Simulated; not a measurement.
**C₃H₆O: one molecule under many settings**

Aim: run C₃H₆O under a spread of inputs, and see what each costs and gives.

Program: an electronic-structure code, Gaussian basis. Level of theory: the settings change from run to run. These are calculated values, not measurements.

### Step 1. The geometry

The structure was relaxed beforehand with PBE0-D4 in a triple-zeta def2 set.

10 atoms, charge 0, spin multiplicity 1.

Atoms are counted from 1 here; the program's logs count them from 0.

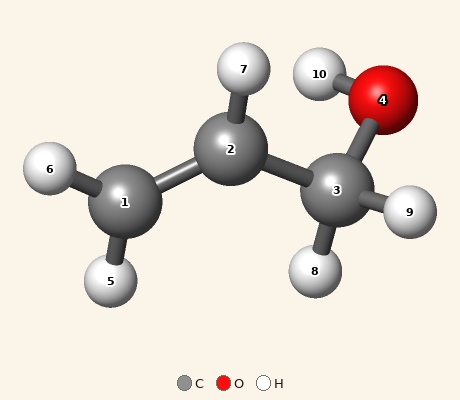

The structure; carbon grey, oxygen red, hydrogen white; atoms are numbered from 1 in the order of the file.

Geometry (Å):

```
atom     x (Å)     y (Å)     z (Å)
  C1  -1.08600   0.94128   0.56729
  C2   0.15029   0.49081   0.40615
  C3   0.48430  -0.87487  -0.09351
  O4   1.29592  -0.83464  -1.25232
  H5  -1.94619   0.31464   0.34983
  H6  -1.28731   1.94301   0.92911
  H7   1.00024   1.13508   0.62135
  H8  -0.43847  -1.44514  -0.26774
  H9   1.07128  -1.41887   0.65236
 H10   0.83904  -0.30259  -1.90961
```

### Step 2. r2SCAN0/6-31G

Set apart from the defaults: unrestricted orbitals, atoms shaken by 0.08 Å, D3(BJ) dispersion.

in.yaml

```yaml
crystal:
  periodic: [false, false, false]
  atoms:
    - {symbol: C, position_ang: [-1.081034, 0.927738, 0.660808]}
    - {symbol: C, position_ang: [0.236307, 0.543186, 0.305925]}
    - {symbol: C, position_ang: [0.567278, -0.883844, -0.043144]}
    - {symbol: O, position_ang: [1.289712, -0.839148, -1.298874]}
    - {symbol: H, position_ang: [-1.889720, 0.195185, 0.353854]}
    - {symbol: H, position_ang: [-1.347575, 1.996543, 0.906968]}
    - {symbol: H, position_ang: [0.939984, 1.176757, 0.654508]}
    - {symbol: H, position_ang: [-0.496189, -1.346310, -0.275978]}
    - {symbol: H, position_ang: [1.031663, -1.242678, 0.599689]}
    - {symbol: H, position_ang: [0.889334, -0.252541, -1.846343]}
basis:
  gaussian: {orbitals: 6-31G}
magnetization: {spin_polarized: true, initial_magnetization: 0}
hamiltonian: {xc: {name: r2SCAN0}, dispersion: d3bj}
output: {forces: true}
```

Run with:

```
$ dft run in.yaml --threads 4 --pin off --events-out ev --progress --plain --max-ram 10444MiB
```

Standard output:

```text
Warning: the engine holds no damping parameters fitted to this dispersion correction and functional, so the run takes those fitted to r2scan0 beside the three-body term, which d3bj leaves out (hamiltonian.dispersion, under Limitations)
Functional definition: r2SCAN0
  name "r2SCAN0"
  cite "Bursch, Neugebauer, Ehlert & Grimme, J. Chem. Phys. 156, 134105 (2022) doi:10.1063/5.0086040"
  cite "Furness, Kaplan, Ning, Perdew & Sun, J. Phys. Chem. Lett. 11, 8208 (2020) doi:10.1021/acs.jpclett.0c02405"
  cite "Furness, Kaplan, Ning, Perdew & Sun, J. Phys. Chem. Lett. 11, 9248 (2020) doi:10.1021/acs.jpclett.0c03077"
  parent r2scan
  parameter a = 0.25
  parameter k0 = 0.174
  parameter k1 = 0.065
  parameter a1 = 4.9479
  exchange = (1 - a)*r2scan_x(k0 = k0, k1 = k1, a1 = a1) + a*exact_x
  correlation = r2scan_c
648 factors; integrals over basis functions are off by at most 2.9e-4 eV
mean field evaluation 1: about -5243.3486 eV, gradient 3.0e1 eV
mean field evaluation 2: about -5243.2949 eV, gradient 3.1e1 eV
mean field evaluation 4: about -5247.0856 eV, gradient 1.2e0 eV
mean field evaluation 8: about -5247.0818 eV, gradient 9.3e-3 eV
mean field evaluation 16: about -5247.0818 eV, gradient 2.7e-5 eV
mean field -5247.08180960 eV, -192.8266999030 hartree, gradient 2.7e-5 eV, S^2 0.000000; 1 other end points of the search recorded, 0 dependent functions left out
the calculation of the forces begins
reference -5247.08181457 eV, -192.8267000855 hartree; 16, 16 occupied and 32, 32 virtual orbitals, 648 factors
Total energy: -5247.13039124 eV, -192.8284852452 hartree
Atom 0 at    -1.081034     0.927738     0.660808 Å, force     2.128736    -0.853318    -2.610653 eV/Å
Atom 1 at     0.236307     0.543186     0.305925 Å, force    -6.289423    -0.917039     2.121841 eV/Å
Atom 2 at     0.567278    -0.883844    -0.043144 Å, force   -10.818964     7.543459   -12.435818 eV/Å
Atom 3 at     1.289712    -0.839148    -1.298874 Å, force     2.675255    -3.577478     3.139412 eV/Å
Atom 4 at    -1.889720     0.195185     0.353854 Å, force     0.718149     1.206323     0.795122 eV/Å
Atom 5 at    -1.347575     1.996543     0.906968 Å, force     0.331372    -1.601744    -0.001268 eV/Å
Atom 6 at     0.939984     1.176757     0.654508 Å, force     2.964312     2.060370     0.430336 eV/Å
Atom 7 at    -0.496189    -1.346310    -0.275978 Å, force     2.271364     0.120424     0.981796 eV/Å
Atom 8 at     1.031663    -1.242678     0.599689 Å, force     8.066628    -6.924952    10.435695 eV/Å
Atom 9 at     0.889334    -0.252541    -1.846343 Å, force    -2.047429     2.943955    -2.856463 eV/Å
Dipole moment:    -0.319351     0.262202     0.136404 e Å
```

It took 2.1 s on 4 threads of Arm Neoverse V1, shared host.

Largest force 18.127 eV/Å, dipole 2.09 D, ⟨S²⟩ 0.000.

### Step 3. PBE0/def2-mTZVPP

Options: a point charge of 0.50 e beside it, the search for lower states set to light.

in.yaml

```yaml
crystal:
  periodic: [false, false, false]
  atoms:
    - {symbol: C, position_ang: [-1.085998, 0.941278, 0.567288]}
    - {symbol: C, position_ang: [0.150287, 0.490814, 0.406151]}
    - {symbol: C, position_ang: [0.484302, -0.874874, -0.093511]}
    - {symbol: O, position_ang: [1.295920, -0.834638, -1.252323]}
    - {symbol: H, position_ang: [-1.946192, 0.314639, 0.349827]}
    - {symbol: H, position_ang: [-1.287309, 1.943007, 0.929109]}
    - {symbol: H, position_ang: [1.000236, 1.135081, 0.621348]}
    - {symbol: H, position_ang: [-0.438466, -1.445141, -0.267742]}
    - {symbol: H, position_ang: [1.071276, -1.418873, 0.652361]}
    - {symbol: H, position_ang: [0.839044, -0.302592, -1.909609]}
basis:
  gaussian: {orbitals: def2-mTZVPP, point_charges: [{charge: 0.50, position_ang: [4.471, -0.976, 0.954]}]}
hamiltonian: {xc: {name: PBE0}}
scf: {lower_state_search: light}
output: {forces: true}
```

Launched as before.

Standard output:

```text
Functional definition: PBE0
  name "PBE0"
  cite "Adamo & Barone, J. Chem. Phys. 110, 6158 (1999) doi:10.1063/1.478522"
  cite "Perdew, Burke & Ernzerhof, Phys. Rev. Lett. 77, 3865 (1996) doi:10.1103/PhysRevLett.77.3865"
  parent pbe
  parameter a = 0.25
  parameter kappa = 0.804
  parameter beta = 0.06672455060314922
  exchange = (1 - a)*pbe_x(kappa = kappa, mu = beta*pi^2/3) + a*exact_x
  correlation = pbe_c(beta = beta)
1032 factors; integrals over basis functions are off by at most 1.2e-3 eV
mean field evaluation 1: about -5243.7811 eV, gradient 5.8e1 eV
mean field evaluation 2: about -5241.1160 eV, gradient 6.9e1 eV
mean field evaluation 4: about -5250.7642 eV, gradient 3.1e0 eV
mean field evaluation 8: about -5250.7832 eV, gradient 3.4e-1 eV
mean field -5250.78341407 eV, -192.9627313582 hartree, gradient 6.4e-5 eV, S^2 0.000000; 0 other end points of the search recorded, 0 dependent functions left out
the calculation of the forces begins
reference -5250.78343746 eV, -192.9627322179 hartree; 16, 16 occupied and 95, 95 virtual orbitals, 1032 factors
Total energy: -5250.78343746 eV, -192.9627322179 hartree
Atom 0 at    -1.085998     0.941278     0.567288 Å, force    -0.013882     0.001881     0.011786 eV/Å
Atom 1 at     0.150287     0.490814     0.406151 Å, force     0.014447     0.012888     0.033999 eV/Å
Atom 2 at     0.484302    -0.874874    -0.093511 Å, force    -0.185787     0.028993     0.073830 eV/Å
Atom 3 at     1.295920    -0.834638    -1.252323 Å, force     0.213610    -0.014717    -0.041091 eV/Å
Atom 4 at    -1.946192     0.314639     0.349827 Å, force    -0.013957     0.005682     0.000660 eV/Å
Atom 5 at    -1.287309     1.943007     0.929109 Å, force    -0.006593     0.009463    -0.001928 eV/Å
Atom 6 at     1.000236     1.135081     0.621348 Å, force     0.000183     0.054457     0.006998 eV/Å
Atom 7 at    -0.438466    -1.445141    -0.267742 Å, force     0.046493    -0.031022     0.004991 eV/Å
Atom 8 at     1.071276    -1.418873     0.652361 Å, force    -0.018209    -0.069979     0.044811 eV/Å
Atom 9 at     0.839044    -0.302592    -1.909609 Å, force     0.004303     0.004679    -0.065039 eV/Å
Dipole moment:    -0.415307     0.193700     0.020173 e Å
```

It took 1.2 s on 4 threads of Arm Neoverse V1, shared host.

Largest force 0.218 eV/Å, dipole 2.20 D.

### Step 4. PBE-QIDH/def2-TZVPD

This run has unrestricted orbitals.

Edit in.yaml of step 3 so:

```diff
@@ -14,5 +14,4 @@
 basis:
-  gaussian: {orbitals: def2-mTZVPP, point_charges: [{charge: 0.50, position_ang: [4.471, -0.976, 0.954]}]}
-hamiltonian: {xc: {name: PBE0}}
-scf: {lower_state_search: light}
-output: {forces: true}
+  gaussian: {orbitals: def2-TZVPD}
+magnetization: {spin_polarized: true, initial_magnetization: 0}
+hamiltonian: {xc: {name: PBE-QIDH}}
```

Same command.

Standard output:

```text
Functional definition: PBE-QIDH
  name "PBE-QIDH"
  cite "Brémond, Sancho-García, Pérez-Jiménez & Adamo, J. Chem. Phys. 141, 031101 (2014) doi:10.1063/1.4890314"
  cite "Perdew, Burke & Ernzerhof, Phys. Rev. Lett. 77, 3865 (1996) doi:10.1103/PhysRevLett.77.3865"
  parameter a = 3^(-1/3)
  parameter c = 1/3
  exchange = (1 - a)*pbe_x + a*exact_x
  correlation = (1 - c)*pbe_c + c*(mp2_os + mp2_ss)
1411 factors; integrals over basis functions are off by at most 9.5e-4 eV
mean field evaluation 1: about -5238.8731 eV, gradient 3.0e1 eV
mean field evaluation 2: about -5238.9154 eV, gradient 3.0e1 eV
mean field evaluation 4: about -5242.5629 eV, gradient 3.0e0 eV
mean field evaluation 8: about -5242.6003 eV, gradient 2.6e-2 eV
mean field evaluation 16: about -5242.6003 eV, gradient 1.9e-5 eV
mean field -5242.60028727 eV, -192.6620069949 hartree, gradient 3.9e-6 eV, S^2 0.000000; 2 other end points of the search recorded, 0 dependent functions left out
4 core orbitals not correlated: weight in the atoms' cores, before any rotation towards them, 1.000 or more for the frozen orbitals, at most 0.000 for the correlated occupied ones
reference -5242.60030149 eV, -192.6620075175 hartree; 12, 12 occupied and 189, 189 virtual orbitals, 1411 factors
second order -22.25280366 eV of doubles, -0.00000000 eV of singles
Total energy: -5250.01790271 eV, -192.9345993345 hartree
```

Wall time 8 s (4 threads of Arm Neoverse V1, shared host); peak memory 0.62 GiB.

⟨S²⟩ 0.000.

### Step 5. LC-wPBE/6-31++G**

This run has atoms shaken by 0.03 Å.

in.yaml

```yaml
crystal:
  periodic: [false, false, false]
  atoms:
    - {symbol: C, position_ang: [-1.118965, 0.998109, 0.596956]}
    - {symbol: C, position_ang: [0.135386, 0.486467, 0.402307]}
    - {symbol: C, position_ang: [0.459136, -0.835974, -0.050563]}
    - {symbol: O, position_ang: [1.286417, -0.831653, -1.265288]}
    - {symbol: H, position_ang: [-1.911764, 0.325733, 0.351350]}
    - {symbol: H, position_ang: [-1.290683, 1.953092, 0.940342]}
    - {symbol: H, position_ang: [1.024210, 1.157251, 0.642244]}
    - {symbol: H, position_ang: [-0.352260, -1.454946, -0.264543]}
    - {symbol: H, position_ang: [1.041998, -1.474893, 0.619117]}
    - {symbol: H, position_ang: [0.839785, -0.292503, -1.896777]}
basis:
  gaussian: {orbitals: "6-31++G**"}
hamiltonian: {xc: {name: LC-wPBE}}
output: {forces: true}
```

Same command.

Standard output:

```text
Functional definition: LC-wPBE
  name "LC-wPBE"
  cite "Vydrov & Scuseria, J. Chem. Phys. 125, 234109 (2006) doi:10.1063/1.2409292"
  cite "Heyd & Scuseria, J. Chem. Phys. 120, 7274 (2004) doi:10.1063/1.1668634"
  cite "Ernzerhof & Perdew, J. Chem. Phys. 109, 3313 (1998) doi:10.1063/1.476928"
  cite "Perdew, Burke & Ernzerhof, Phys. Rev. Lett. 77, 3865 (1996) doi:10.1103/PhysRevLett.77.3865"
  parent pbe
  parameter omega = 0.4/bohr
  exchange = pbe_x_sr(omega) + exact_x_lr(omega)
  correlation = pbe_c
1108 factors; their error is unknown
410 factors; integrals over basis functions are off by at most 2.3e-5 eV
mean field evaluation 1: about -5247.1434 eV, gradient 4.6e1 eV
mean field evaluation 2: about -5249.1045 eV, gradient 3.9e1 eV
mean field evaluation 4: about -5251.6615 eV, gradient 1.6e0 eV
mean field evaluation 8: about -5251.6717 eV, gradient 8.7e-2 eV
mean field evaluation 16: about -5251.6015 eV, gradient 9.5e-5 eV
mean field -5251.60147493 eV, -192.9927945403 hartree, gradient 3.1e-5 eV, S^2 0.000000; 0 other end points of the search recorded, 0 dependent functions left out
the calculation of the forces begins
reference -5251.60147494 eV, -192.9927945408 hartree; 16, 16 occupied and 96, 96 virtual orbitals, 1108 factors
Total energy: -5251.60147494 eV, -192.9927945408 hartree
Atom 0 at    -1.118965     0.998109     0.596956 Å, force     3.113812    -3.388735    -1.344212 eV/Å
Atom 1 at     0.135386     0.486467     0.402307 Å, force    -0.753842     3.841387     1.757955 eV/Å
Atom 2 at     0.459136    -0.835974    -0.050563 Å, force     2.521907    -1.718494    -1.743238 eV/Å
Atom 3 at     1.286417    -0.831653    -1.265288 Å, force     0.037737    -0.326718     1.710652 eV/Å
Atom 4 at    -1.911764     0.325733     0.351350 Å, force    -0.934528    -0.100759     0.013168 eV/Å
Atom 5 at    -1.290683     1.953092     0.940342 Å, force    -0.437507     2.112335     0.755223 eV/Å
Atom 6 at     1.024210     1.157251     0.642244 Å, force    -1.114403    -0.914201    -0.381516 eV/Å
Atom 7 at    -0.352260    -1.454946    -0.264543 Å, force    -2.135618    -0.765172    -0.355640 eV/Å
Atom 8 at     1.041998    -1.474893     0.619117 Å, force     0.223897     0.603369     0.429340 eV/Å
Atom 9 at     0.839785    -0.292503    -1.896777 Å, force    -0.521455     0.656988    -0.841730 eV/Å
Dipole moment:    -0.368176     0.176181     0.110938 e Å
```

It took 1.1 s on 4 threads of Arm Neoverse V1, shared host.

Largest force 4.794 eV/Å, dipole 2.03 D.

### Step 6. CCSD(T)/def2-SVP

Options: density fitting with cc-pVTZ-jkfit.

in.yaml

```yaml
crystal:
  periodic: [false, false, false]
  atoms:
    - {symbol: C, position_ang: [-1.085998, 0.941278, 0.567288]}
    - {symbol: C, position_ang: [0.150287, 0.490814, 0.406151]}
    - {symbol: C, position_ang: [0.484302, -0.874874, -0.093511]}
    - {symbol: O, position_ang: [1.295920, -0.834638, -1.252323]}
    - {symbol: H, position_ang: [-1.946192, 0.314639, 0.349827]}
    - {symbol: H, position_ang: [-1.287309, 1.943007, 0.929109]}
    - {symbol: H, position_ang: [1.000236, 1.135081, 0.621348]}
    - {symbol: H, position_ang: [-0.438466, -1.445141, -0.267742]}
    - {symbol: H, position_ang: [1.071276, -1.418873, 0.652361]}
    - {symbol: H, position_ang: [0.839044, -0.302592, -1.909609]}
basis:
  gaussian: {orbitals: def2-SVP, fitting: {mean_field: cc-pVTZ-jkfit}}
hamiltonian: {xc: {name: HF}}
correlation: {method: ccsd_t}
```

The command is unchanged.

Standard output:

```text
Functional definition: HF
  name "HF"
  cite "Fock, Z. Phys. 61, 126 (1930) doi:10.1007/BF01340294"
  parent pbe
  exchange = exact_x
  correlation = 0
496 factors; integrals over basis functions are off by at most 1.4e-1 eV
mean field evaluation 1: about -5216.0691 eV, gradient 3.2e1 eV
mean field evaluation 2: about -5218.2207 eV, gradient 1.4e1 eV
mean field evaluation 4: about -5218.6094 eV, gradient 7.4e-1 eV
mean field evaluation 8: about -5216.0687 eV, gradient 3.2e1 eV
mean field -5218.61104301 eV, -191.7804185289 hartree, gradient 1.3e-6 eV, S^2 0.000000; 0 other end points of the search recorded, 0 dependent functions left out
4 core orbitals not correlated: weight in the atoms' cores, before any rotation towards them, 1.000 or more for the frozen orbitals, at most 0.000 for the correlated occupied ones
reference -5218.61104301 eV, -191.7804185289 hartree; 12, 12 occupied and 70, 70 virtual orbitals, 496 factors
second order -16.17558212 eV of doubles, -0.00000000 eV of singles
cycle   1  -16.81864478 eV  change   -6.4e-1 eV  update   8.4e-2
cycle   2  -17.24807620 eV  change   -4.3e-1 eV  update   2.7e-2
cycle   3  -17.34133386 eV  change   -9.3e-2 eV  update   1.2e-2
cycle   4  -17.34201806 eV  change   -6.8e-4 eV  update   3.5e-3
cycle   5  -17.34198662 eV  change    3.1e-5 eV  update   1.4e-3
cycle   6  -17.34233788 eV  change   -3.5e-4 eV  update   3.8e-4
cycle   7  -17.34221713 eV  change    1.2e-4 eV  update   1.4e-4
cycle   8  -17.34218387 eV  change    3.3e-5 eV  update   5.4e-5
cycle   9  -17.34218549 eV  change   -1.6e-6 eV  update   2.5e-5
perturbative correction -0.51473478 eV, -0.0189161544 hartree
Total energy: -5236.46796329 eV, -192.4366482453 hartree
```

It took 1.5 s on 4 threads of Arm Neoverse V1, shared host.

T1 0.010.

### Step 7. B3LYP5/6-31++G**

Set apart from the defaults: charge +1, multiplicity 2, coordinates scaled by 0.96.

in.yaml

```yaml
crystal:
  periodic: [false, false, false]
  atoms:
    - {symbol: C, position_ang: [-1.042558, 0.903627, 0.544596]}
    - {symbol: C, position_ang: [0.144276, 0.471181, 0.389905]}
    - {symbol: C, position_ang: [0.464930, -0.839879, -0.089771]}
    - {symbol: O, position_ang: [1.244083, -0.801253, -1.202230]}
    - {symbol: H, position_ang: [-1.868345, 0.302053, 0.335834]}
    - {symbol: H, position_ang: [-1.235816, 1.865287, 0.891945]}
    - {symbol: H, position_ang: [0.960226, 1.089678, 0.596494]}
    - {symbol: H, position_ang: [-0.420928, -1.387335, -0.257033]}
    - {symbol: H, position_ang: [1.028425, -1.362118, 0.626267]}
    - {symbol: H, position_ang: [0.805483, -0.290489, -1.833224]}
basis:
  gaussian: {orbitals: "6-31++G**"}
total_charge: 1
magnetization: {spin_polarized: true, initial_magnetization: 1}
hamiltonian: {xc: {name: B3LYP5}}
output: {forces: true}
```

The command is unchanged.

Standard output:

```text
Functional definition: B3LYP5
  name "B3LYP5"
  cite "Stephens, Devlin, Chabalowski & Frisch, J. Phys. Chem. 98, 11623 (1994) doi:10.1021/j100096a001"
  cite "Becke, Phys. Rev. A 38, 3098 (1988) doi:10.1103/PhysRevA.38.3098"
  cite "Lee, Yang & Parr, Phys. Rev. B 37, 785 (1988) doi:10.1103/PhysRevB.37.785"
  cite "Vosko, Wilk & Nusair, Can. J. Phys. 58, 1200 (1980) doi:10.1139/p80-159"
  parameter a0 = 0.2
  parameter ax = 0.72
  parameter ac = 0.81
  exchange = (1 - a0 - ax)*slater_x + ax*b88_x + a0*exact_x
  correlation = (1 - ac)*vwn5_c + ac*lyp_c
1012 factors; integrals over basis functions are off by at most 1.2e-3 eV
mean field evaluation 1: about -5227.9194 eV, gradient 5.6e1 eV
mean field evaluation 2: about -5217.7394 eV, gradient 7.5e1 eV
mean field evaluation 4: about -5241.4078 eV, gradient 7.0e0 eV
mean field evaluation 8: about -5241.8133 eV, gradient 8.8e-1 eV
mean field evaluation 16: about -5241.8184 eV, gradient 1.6e-3 eV
mean field -5241.81843368 eV, -192.6332744054 hartree, gradient 2.1e-5 eV, S^2 0.756450; 2 other end points of the search recorded, 0 dependent functions left out
the calculation of the forces begins
reference -5241.81871848 eV, -192.6332848719 hartree; 16, 15 occupied and 96, 97 virtual orbitals, 1012 factors
Total energy: -5241.81871848 eV, -192.6332848719 hartree
Atom 0 at    -1.042558     0.903627     0.544596 Å, force    -4.884543     1.739179     0.667519 eV/Å
Atom 1 at     0.144276     0.471181     0.389905 Å, force     4.754393    -1.004224    -0.782146 eV/Å
Atom 2 at     0.464930    -0.839879    -0.089771 Å, force     0.374266    -0.932958     0.924472 eV/Å
Atom 3 at     1.244083    -0.801253    -1.202230 Å, force     2.041004    -1.059173     0.456315 eV/Å
Atom 4 at    -1.868345     0.302053     0.335834 Å, force    -1.601490    -0.884449    -0.515898 eV/Å
Atom 5 at    -1.235816     1.865287     0.891945 Å, force    -0.409519     1.665847     0.915685 eV/Å
Atom 6 at     0.960226     1.089678     0.596494 Å, force     1.536636     1.157420    -0.012169 eV/Å
Atom 7 at    -0.420928    -1.387335    -0.257033 Å, force    -1.529529    -1.216976    -0.463035 eV/Å
Atom 8 at     1.028425    -1.362118     0.626267 Å, force     0.784145    -1.221054     1.399386 eV/Å
Atom 9 at     0.805483    -0.290489    -1.833224 Å, force    -1.065364     1.756388    -2.590131 eV/Å
Dipole moment:    -0.425763     0.246490     0.069439 e Å
```

It took 2.5 s on 4 threads of Arm Neoverse V1, shared host.

Largest force 5.228 eV/Å, ⟨S²⟩ 0.756.

### Step 8. LC-wPBE/6-31++G**

Options: atoms shaken by 0.08 Å.

in.yaml

```yaml
crystal:
  periodic: [false, false, false]
  atoms:
    - {symbol: C, position_ang: [-1.091182, 1.022045, 0.387347]}
    - {symbol: C, position_ang: [0.159890, 0.439377, 0.414161]}
    - {symbol: C, position_ang: [0.400971, -0.877479, -0.026132]}
    - {symbol: O, position_ang: [1.317398, -0.790031, -1.280777]}
    - {symbol: H, position_ang: [-1.886209, 0.153680, 0.479112]}
    - {symbol: H, position_ang: [-1.305511, 1.855976, 0.872436]}
    - {symbol: H, position_ang: [0.835059, 1.258190, 0.681492]}
    - {symbol: H, position_ang: [-0.507282, -1.383998, -0.402902]}
    - {symbol: H, position_ang: [1.085253, -1.353440, 0.779811]}
    - {symbol: H, position_ang: [0.734008, -0.348532, -1.798800]}
basis:
  gaussian: {orbitals: "6-31++G**"}
hamiltonian: {xc: {name: LC-wPBE}}
```

Launched as before.

Standard output:

```text
Functional definition: LC-wPBE
  name "LC-wPBE"
  cite "Vydrov & Scuseria, J. Chem. Phys. 125, 234109 (2006) doi:10.1063/1.2409292"
  cite "Heyd & Scuseria, J. Chem. Phys. 120, 7274 (2004) doi:10.1063/1.1668634"
  cite "Ernzerhof & Perdew, J. Chem. Phys. 109, 3313 (1998) doi:10.1063/1.476928"
  cite "Perdew, Burke & Ernzerhof, Phys. Rev. Lett. 77, 3865 (1996) doi:10.1103/PhysRevLett.77.3865"
  parent pbe
  parameter omega = 0.4/bohr
  exchange = pbe_x_sr(omega) + exact_x_lr(omega)
  correlation = pbe_c
1108 factors; their error is unknown
410 factors; integrals over basis functions are off by at most 2.3e-5 eV
mean field evaluation 1: about -5245.4585 eV, gradient 4.8e1 eV
mean field evaluation 2: about -5247.1711 eV, gradient 4.3e1 eV
mean field evaluation 4: about -5250.2648 eV, gradient 1.7e0 eV
mean field evaluation 8: about -5250.2770 eV, gradient 9.4e-2 eV
mean field evaluation 16: about -5250.2043 eV, gradient 1.4e-4 eV
mean field -5250.20434970 eV, -192.9414511353 hartree, gradient 3.8e-5 eV, S^2 0.000000; 0 other end points of the search recorded, 0 dependent functions left out
reference -5250.20434972 eV, -192.9414511358 hartree; 16, 16 occupied and 96, 96 virtual orbitals, 1108 factors
Total energy: -5250.20434972 eV, -192.9414511358 hartree
```

Run time: 0.95 s. Hardware: 4 threads of Arm Neoverse V1, shared host.

[end of part 1 of 2]
